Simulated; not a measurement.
# Formation energy of Pt_Ga in GaP

Pt on a Ga site (Pt_Ga) in GaP (F4̄3m), in a supercell of 54 atoms. The total energies were computed with r²SCAN. Formation energies are given with chemical potentials of the pure elements. For Ga that is the Ga-rich limit. Other conditions shift all charge states alike, by an amount that depends on the compounds of Pt too. Each straight piece belongs to one charge state, whose charge is the slope; dots mark the transition levels.

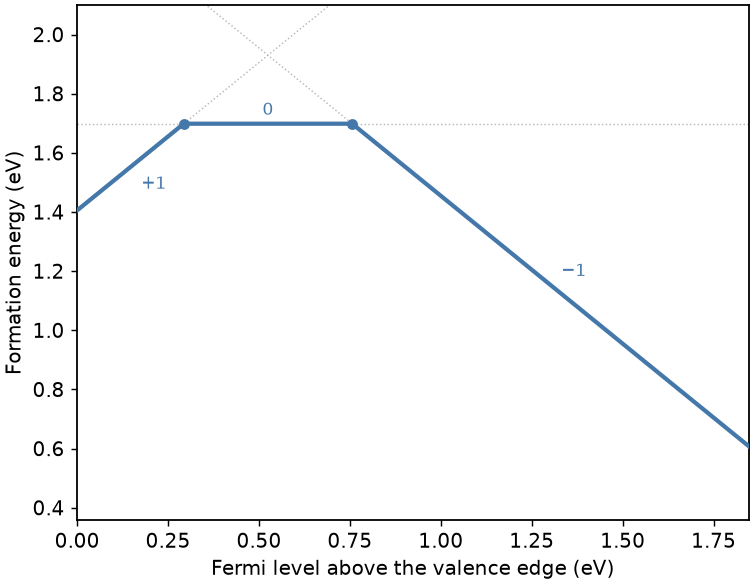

As the Fermi level rises through the gap, the lowest state goes +1 → 0 → −1. The transition levels are ε(+1/0) = 0.29 eV and ε(0/−1) = 0.76 eV above the valence edge.

Charge states from +1 to −1 were run. Charged states carry corrections for the periodic images and the potential's zero, of up to 0.23 eV. The gap is 1.85 eV in r²SCAN, as a rule still less than the measured one. The chemical potential of Pt is that of the pure element; where a compound with the host's elements holds it more firmly, the true limit is lower, which raises all these energies alike and leaves the levels alone.

Measured cost of this study's runs, whether or not they are used above, all on 4 threads of Intel Xeon Platinum 8259CL at 2.50GHz (Skylake/Cascade Lake), shared host:

| run | level | formula | atoms | charge | k-mesh | cutoff | runs | wall time |
| --- | --- | --- | --- | --- | --- | --- | --- | --- |
| relaxation of atoms | r2SCAN | Ga26P27Pt | 54 | -1 | 2×2×2 | 500 eV | 1 | 15 min |
| relaxation of atoms | r2SCAN, spin-polarised | Ga26P27Pt | 54 | 0 | 2×2×2 | 500 eV | 1 | 40 min |
| relaxation of atoms | r2SCAN | Ga26P27Pt | 54 | +1 | 2×2×2 | 500 eV | 1 | 14 min |
| relaxation of atoms | r2SCAN, spin-polarised | Ga26P27Pt | 54 | +1 | 2×2×2 | 500 eV | 1 | 38 min |
| relaxation of atoms | r2SCAN, spin-polarised | Ga26P27Pt | 54 | -1 | 2×2×2 | 500 eV | 1 | 20 min |
| relaxation of atoms | r2SCAN | GaP | 2 | 0 | 6×6×6 | 500 eV | 1 | 2.5 s |
| SCF, from a saved state | r2SCAN | Ga26P27Pt | 54 | -1 | 2×2×2 | 500 eV | 1 | 72 s |
| SCF, from a saved state | r2SCAN, spin-polarised | Ga26P27Pt | 54 | 0 | 2×2×2 | 500 eV | 4 | 5.3 to 7.1 min each |
| SCF and fields at the nuclei, from a saved state | r2SCAN, spin-polarised | Ga26P27Pt | 54 | 0 | 2×2×2 | 500 eV | 1 | 2.5 min |
| SCF, from a saved state | r2SCAN | Ga26P27Pt | 54 | +1 | 2×2×2 | 500 eV | 1 | 85 s |
| SCF and fields at the nuclei, from a saved state | r2SCAN, spin-polarised | Ga26P27Pt | 54 | +1 | 2×2×2 | 500 eV | 1 | 2.3 min |
| SCF and fields at the nuclei, from a saved state | r2SCAN, spin-polarised | Ga26P27Pt | 54 | -1 | 2×2×2 | 500 eV | 1 | 2.8 min |
| SCF and bands | r2SCAN | GaP | 2 | 0 | 6×6×6 | 500 eV | 1 | 5.1 s |
| place-levels (post-processing) | r2SCAN | Ga26P27Pt | 54 | 0 | – | – | 1 | 1 s |

Each time is that of one step. Some steps read the files of earlier runs, which need not all be listed here.
